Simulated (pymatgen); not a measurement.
# Reading strain from powder lines: Ti₃Hg

Ti₃Hg in the cubic space group Pm3̄n; a = 5.187 Å. Kinematic patterns for X-rays of 0.3542 Å, computed for this cell and for copies with all axes scaled by +0.5 % and +1.0 %.

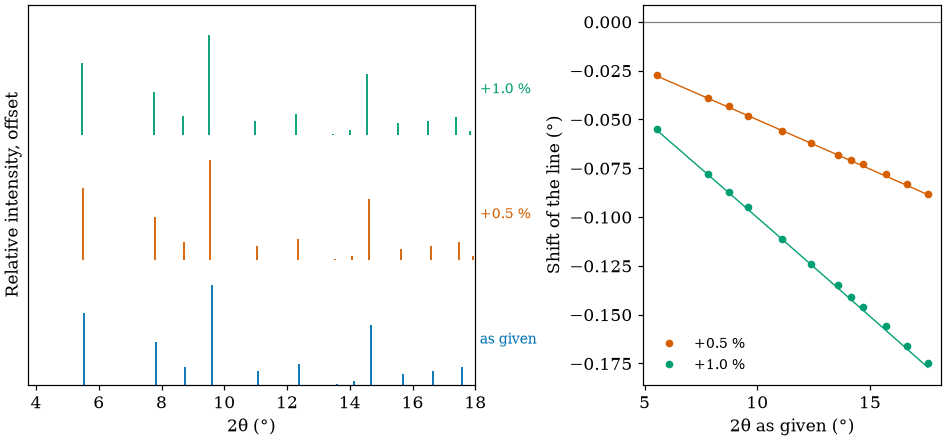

When every axis grows by 1.0 %, (110) at 5.54° moves by −0.05° and (420) at 17.57° by −0.18°. Differentiating Bragg's law gives Δ(2θ) = −2 tan θ · Δd/d (the curves on the right), so the same strain shifts lines at high angles most. That's why lattice constants are best taken from them.

Wall times of the underlying runs (pymatgen, X-ray powder pattern, Ti3Hg): 3 runs, 1.3 s each, on 1 thread of Arm Neoverse V2, shared host.
